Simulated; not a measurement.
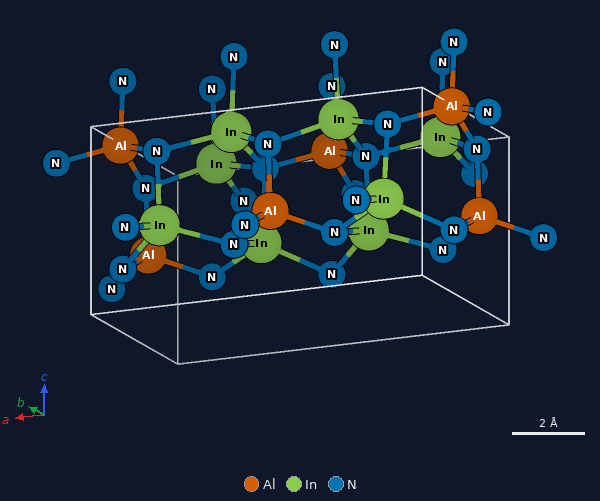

Figure 1. The input geometry (ball-and-stick view of the cell 2 times as large as that of the calculation, set on its symmetry axes, seen at an oblique angle; bonded neighbours outside the cell are drawn too). Near neighbours in the crystal (not all of them lie inside the picture): Al has 4 N at 1.89 to 1.91 Å; In has 4 N at 2.15 to 2.17 Å; N has 1 Al at 1.89 Å and 3 In at 2.15 to 2.17 Å; N has 2 Al at 1.90 to 1.91 Å and 2 In at 2.16 Å.

## Run report: AlIn$_{2}$N$_{3}$, field-gradient calculation

AlIn$_{2}$N$_{3}$ (Cmc2₁, 12 atoms in the cell), computed with DFT PBEsol, scalar-relativistic, plane waves, PAW, no spin polarisation.

The structure derives from a Materials Project entry. It belongs to a series of runs on one base structure; here: field gradients and polarisation.

Input:
```yaml
crystal:
  lattice:
    - [5.0932281412, -2.9313024265, 0.0]
    - [5.0932281412, 2.9313024265, 0.0]
    - [0.0, 0.0, 5.4451516267]
  atoms:
    - { symbol: Al, position: [0.3407170473, 0.6592829527, 0.9892884155] }
    - { symbol: Al, position: [0.6592829527, 0.3407170473, 0.4892884155] }
    - { symbol: In, position: [0.9884634118, 0.3355206561, 0.9872676876] }
    - { symbol: In, position: [0.6644793439, 0.0115365882, 0.9872676876] }
    - { symbol: In, position: [0.0115365882, 0.6644793439, 0.4872676876] }
    - { symbol: In, position: [0.3355206561, 0.9884634118, 0.4872676876] }
    - { symbol: "N", position: [0.9705288015, 0.3327650533, 0.3848355818] }
    - { symbol: "N", position: [0.6672349467, 0.0294711985, 0.3848355818] }
    - { symbol: "N", position: [0.0294711985, 0.6672349467, 0.8848355818] }
    - { symbol: "N", position: [0.3327650533, 0.9705288015, 0.8848355818] }
    - { symbol: "N", position: [0.367155053, 0.632844947, 0.3385050458] }
    - { symbol: "N", position: [0.632844947, 0.367155053, 0.8385050458] }
basis:
  ecutwfc: 420
kpoints:
  mp_grid: { grid: [6, 6, 6] }
hamiltonian:
  xc: pbesol
scf:
  occupations: { method: fixed }
output:
  forces: true
  stress: true
  eigenvalues: true
  efg: {}
  polarization: {}
checkpoint:
  read: start.run
  write: ck
  compress: false
  write_wavefunctions: false
  write_every: 100000
```

Command:
```bash
dft run input.yaml --threads 4 --pin off --max-ram 12288MiB --backend cpu --events-out ev --progress --plain --runs-dir out
```

Output:
```
In: output.efg is read without spin–orbit coupling, which moves field gradients at and beside such atoms by some per cent and up to a factor of two; PAW files take it under magnetization.noncollinear and magnetization.spin_orbit
Engine: dft, x86_64-unknown-linux-gnu
Pseudopotentials: kind: paw
Pseudopotential: Al, paw, valence charge 3, recommended cutoff 420 eV (normal), Al.paw
Pseudopotential: In, paw, valence charge 13, recommended cutoff 420 eV (normal), In.paw
Pseudopotential: N, paw, valence charge 5, recommended cutoff 420 eV (normal), N.paw
Functional definition: PBEsol
  exchange = pbesol_x
  correlation = pbesol_c
Crystal: 12 atoms, lattice volume = 162.590 Å³
Basis set: ecut = 420 eV, 3199 PW (Γ), exchange–correlation on 80×80×80 points (8 copies of the dense FFT grid, shifted against one another)
Bands: 56, of which v1, the nominal top of the filled ones, is band 44 counted from 1 (43 counted from 0)
Symmetry: 4 space group operations
Space group: Cmc21 (ITA 36), of the structure as read, at distance tolerance 5.5e-5 Å
k-points: 52 of 216 (time reversal used)
Non-local potential: Al, projectors of the file, l = 0: 2, l = 1: 2, l = 2: 1
Non-local potential: In, projectors of the file, l = 0: 2, l = 1: 2, l = 2: 2, l = 3: 2
Non-local potential: N, projectors of the file, l = 0: 2, l = 1: 2, l = 2: 1
PAW form: soft (Blöchl's): semilocal exchange-correlation on the pseudo side does not see the compensation charge
PAW frozen core: Al, regenerated for the run's functional, and the local potential with it (the file was generated under x = pbe(κ = 0.804, μ = 0.2195149727645171), c = pbe(β = 0.06672455060314922))
PAW frozen core: In, regenerated for the run's functional, and the local potential with it (the file was generated under x = pbe(κ = 0.804, μ = 0.2195149727645171), c = pbe(β = 0.06672455060314922))
PAW frozen core: N, regenerated for the run's functional, and the local potential with it (the file was generated under x = pbe(κ = 0.804, μ = 0.2195149727645171), c = pbe(β = 0.06672455060314922))
PAW one-centre angular grid: Al, 110 points (default); XC on 64 Gauss nodes
PAW one-centre angular grid: In, 590 points (default); XC on 64 Gauss nodes
PAW one-centre angular grid: N, 110 points (default); XC on 64 Gauss nodes
Initial density: read from a saved state, or passed on in memory by an earlier SCF of this step, an earlier step, the calling program or the single point that the run made first
Initial wavefunctions: pseudopotential atomic-orbital guess
Functional: x = pbesol(κ = 0.804, μ = 0.12345679012345678), c = pbesol(β = 0.046)
iter 1 solved again at ethr=4.68e-8 eV; its pass at ethr=3.10e-3 eV (dr2=4.12e-5 eV) is discarded
SCF iter   1: F=—  HF=-25427.302171 eV  |F-HF|=—  |Δ(HF+E_count)|=         —  Δρ=4.82e-7  dr2=3.59e-10  ethr=4.68e-8  ⟨swp⟩=3.2  Hψ=17433  notcnv=0  defer=519
eigensolver tolerance schedule: the retry pair's looser diagonalisation over-reported the residual by 114660.99 of it (diagonalisation noise at an unbounded share of the residual, at the tolerance the schedule requests for it); recorded, not acted on — ethr = c·dr2/N_el stays at c = 1.0e-1
preconditioner: auto → Resta (q_TF=auto, 2.463 Å⁻¹)  ε∞=4.5  [insulator: Δε(μ)=0.954 eV  Ē_g=14.643 eV  n_scr=40 (ndim 8)  ℏωp=27.3 eV  f_vac=0.000  ε∞_Penn≈4.5]
SCF iter   2: F=-25427.302171 eV  HF=-25427.302171 eV  |F-HF|=2.69e-10  |Δ(HF+E_count)|=   1.24e-9  Δρ=4.17e-7  dr2=2.84e-10  ethr=1.00e-12  ⟨swp⟩=14.1  Hψ=15911  notcnv=0
SCF 1 converged in 2 iterations: F = -25427.302171 eV  dr2 = 2.84e-10
  greatest PAW one-centre occupation: 0.984 electrons in one spin orbital (limit 2), on the In atom at site 2 (counted from 0), in its partial waves of l = 2
NSCF: frozen V_eff on 55 k-points
SCF converged after 2 iterations
Free energy (F): -25427.302171 eV
Harris-Foulkes:  -25427.302171 eV  (|F-HF|=2.69e-10)
Internal energy: -25427.302171 eV  (E = F + TS)
E sigma→0 (E₀):  -25427.302171 eV
Fermi energy:    8.881565 eV
--- Per-component energies (eV) ---
  E_band       = 21.217018
  E_kinetic    = 1810.279203
  E_local      = -5734.433270  (includes V_loc(G=0)·N_el)
  E_nonlocal   = 1776.129961
  E_hartree    = 2217.243314
  E_xc         = -1288.822088
  E_vxc        = -913.413533  (∫ρ·V_xc dr)
  E_paw        = -17992.809718  (= ΣΔE_a)
  E_vpaw       = -1351.832740  (= ΣTr[D̂ρ^β])
  E_aug_tail   = 0.000648  (compensation charges beyond the density's cutoff)
  E_ewald      = -6216.040700
  E_core_change = 1.150481  (= ΣΔE_core)
  E_smearing   = -0.000000  (= −TS)
  E_closure    = 0.000000  (closes the sum)
  Σ components = -25427.302171   (vs F -25427.302171, Δ=0.00e0)
--- Forces (eV/Å), atoms counted from 1 ---
  atom   1  Al    -0.00000000     0.00088189    -0.00054705
  atom   2  Al     0.00000000    -0.00088189    -0.00054705
  atom   3  In     0.00007829    -0.00008564     0.00019395
  atom   4  In    -0.00007829    -0.00008564     0.00019395
  atom   5  In    -0.00007829     0.00008564     0.00019395
  atom   6  In     0.00007829     0.00008564     0.00019395
  atom   7  N     -0.00041608     0.00020982     0.00008855
  atom   8  N      0.00041608     0.00020982     0.00008855
  atom   9  N      0.00041608    -0.00020982     0.00008855
  atom  10  N     -0.00041608    -0.00020982     0.00008855
  atom  11  N      0.00000000     0.00029046    -0.00002099
  atom  12  N      0.00000000    -0.00029046    -0.00002099
  max |Σ_I F_I| component: 6.11e-6 eV/Å
--- Stress (GPa, compression-positive) ---
        0.000314       0.000000       0.000000
        0.000000       0.001480       0.000000
        0.000000       0.000000      -0.002044
  P = ⅓ Tr σ = -0.0001 GPa (-0.001 kbar)
--- PAW observables at the nuclei: V_zz in 10²¹ V/m², potentials from the cell's mean, atoms counted from 1 ---
  atom   1  Al V_zz =    +0.167675   η = 0.2564   by run symmetry: allowed
            electrostatic potential = -1233.905940 V   contact ρ = none
  atom   2  Al V_zz =    +0.167675   η = 0.2564   by run symmetry: allowed
            electrostatic potential = -1233.905940 V   contact ρ = none
  atom   3  In V_zz =    +2.097657   η = 0.0820   by run symmetry: allowed
            electrostatic potential = -7940.272371 V   contact ρ = none
  atom   4  In V_zz =    +2.097657   η = 0.0820   by run symmetry: allowed
            electrostatic potential = -7940.272371 V   contact ρ = none
  atom   5  In V_zz =    +2.097657   η = 0.0820   by run symmetry: allowed
            electrostatic potential = -7940.272371 V   contact ρ = none
  atom   6  In V_zz =    +2.097657   η = 0.0820   by run symmetry: allowed
            electrostatic potential = -7940.272371 V   contact ρ = none
  atom   7  N  V_zz =    -1.742756   η = 0.1925   by run symmetry: allowed
            electrostatic potential = -518.090147 V   contact ρ = none
  atom   8  N  V_zz =    -1.742756   η = 0.1925   by run symmetry: allowed
            electrostatic potential = -518.090147 V   contact ρ = none
  atom   9  N  V_zz =    -1.742756   η = 0.1925   by run symmetry: allowed
            electrostatic potential = -518.090147 V   contact ρ = none
  atom  10  N  V_zz =    -1.742756   η = 0.1925   by run symmetry: allowed
            electrostatic potential = -518.090147 V   contact ρ = none
  atom  11  N  V_zz =    -2.463533   η = 0.3541   by run symmetry: allowed
            electrostatic potential = -518.278077 V   contact ρ = none
  atom  12  N  V_zz =    -2.463533   η = 0.3541   by run symmetry: allowed
            electrostatic potential = -518.278077 V   contact ρ = none
--- Band table (eV; the first three rows and the last of 52) ---
  k-point 0: bands = ["-5.7886", "-5.6579", "-5.4640", "-5.4557", "-5.2876", "-5.1074", "-4.1896", "-4.1290", "-4.0790", "-4.0549", "-4.0490", "-3.9715", "-3.9659", "-3.9199", "-3.9181", "-3.8929", "-3.8849", "-3.8530", "-3.8061", "-3.8010", "-3.7225", "-2.6686", "-2.2785", "-2.0415", "-1.9778", "-1.9775", "3.1275", "4.1678", "4.3449", "4.4402", "4.6273", "4.9298", "5.0203", "6.3123", "6.3443", "6.5729", "6.7274", "6.7705", "6.8151", "8.2390", "8.2484", "8.8232", "8.8633", "8.8816", "9.8353", "12.4298", "13.7894", "14.0989", "15.0098", "15.1310", "15.9710", "16.0572", "16.2495", "16.9416", "17.3554", "18.1152"]
  k-point 1: bands = ["-5.7464", "-5.6401", "-5.4434", "-5.4365", "-5.2686", "-5.1161", "-4.1749", "-4.1217", "-4.0745", "-4.0591", "-4.0453", "-3.9666", "-3.9647", "-3.9535", "-3.9101", "-3.8950", "-3.8842", "-3.8632", "-3.8075", "-3.7838", "-3.7437", "-2.7957", "-2.2779", "-2.1398", "-1.9937", "-1.9937", "3.4524", "4.0487", "4.1776", "4.5411", "4.6596", "4.6666", "4.7598", "6.4837", "6.5099", "6.6341", "6.7122", "7.0973", "7.2185", "8.0792", "8.3093", "8.3186", "8.8146", "8.8278", "10.4955", "12.4628", "14.0202", "14.3070", "15.0061", "15.1493", "15.8411", "15.9188", "15.9191", "16.4791", "17.1753", "17.5044"]
  k-point 2: bands = ["-5.6579", "-5.6054", "-5.4002", "-5.3966", "-5.2212", "-5.1393", "-4.1393", "-4.1097", "-4.0823", "-4.0815", "-3.9874", "-3.9649", "-3.9603", "-3.9546", "-3.9377", "-3.8892", "-3.8725", "-3.8552", "-3.8060", "-3.7939", "-3.7715", "-3.1908", "-2.2751", "-2.2377", "-2.0263", "-2.0259", "3.7038", "3.7775", "4.3147", "4.3338", "4.5304", "4.9379", "4.9564", "6.0275", "6.0351", "6.7081", "7.3094", "7.4299", "7.7661", "7.9505", "8.4260", "8.4871", "8.6807", "8.6913", "11.3878", "12.4698", "14.5153", "14.7520", "14.9862", "15.1574", "15.2223", "15.3905", "15.7052", "15.9184", "16.5871", "16.5883"]
  k-point 51: bands = ["-5.6246", "-5.6246", "-5.2692", "-5.2692", "-5.1707", "-5.1707", "-4.1179", "-4.1179", "-4.0411", "-4.0411", "-4.0122", "-4.0122", "-3.9517", "-3.9517", "-3.8689", "-3.8689", "-3.8334", "-3.8334", "-3.7705", "-3.7705", "-3.0833", "-3.0833", "-2.9760", "-2.9760", "-2.3838", "-2.3838", "3.4535", "3.4535", "4.5340", "4.5340", "5.0083", "5.0083", "6.9614", "6.9614", "7.0507", "7.0507", "7.2666", "7.2666", "7.5979", "7.5979", "7.8140", "7.8140", "8.0993", "8.0993", "12.8906", "12.8906", "13.4404", "13.4404", "13.8945", "13.8945", "15.3242", "15.3242", "15.8294", "15.8294", "17.2940", "17.2940"]
--- Formal polarisation (Berry phase): one branch of a lattice of values; only differences between neighbouring runs are physical ---
  axis  mesh            electronic          ionic      p = total  spread (rad)  least overlap  resolved gap  δp at fixed H ≤   (phases in cycles; p mod 1; gap in eV; gap and δp judge the states as solved, not the mesh's step, its correction or the SCF's stop)
  b1    6×6×6          -0.00000000    44.00000000    44.00000000      0.005398         0.8512        0.9537           9.9e-6
  b2    6×6×6           0.00000000    44.00000000    44.00000000      0.005398         0.8512        0.9537           9.9e-6
  b3    6×6×6           0.77057859    61.35541234    62.12599094      0.083639         0.8568        0.9537           9.4e-6
  quantum along a1:   0.03614320 e/Å² =    57.907792 µC/cm²
  quantum along a2:   0.03614320 e/Å² =    57.907792 µC/cm²
  quantum along a3:   0.03349008 e/Å² =    53.657031 µC/cm²
  P = (  2.75665281,   0.00000000,   2.08060470) e/Å² = ( 4416.644715,     0.000000,  3333.496240) µC/cm²  (mod the quanta)
```

Summary:

| quantity | value |
| --- | --- |
| outcome | converged |
| space group (tolerance 0.01 Å) | Cmc2₁ (36) |
| electrons treated | 88 |
| free energy | −25427.3022 eV |
| Fermi energy | 8.882 eV |
| gap on the k-point mesh | 0.95 eV |
| pressure | 0.00 GPa |
| field gradient V_zz (10²¹ V/m²) | Al 0.17, Al 0.17, In 2.10, In 2.10, In 2.10, In 2.10, N −1.74, N −1.74 (the first 8 of 12 sites) |
| largest force (length of the vector) | 0.001 eV/Å |
| hardware | 4 threads of Intel Xeon @ 2.50GHz (Skylake/Cascade Lake), 189 GiB of memory available, shared host |
| wall time | 63 s (CPU time 3.8 min) |
| peak memory | 1 GiB |

Remarks:

The program warns: the field gradients leave out spin–orbit coupling.
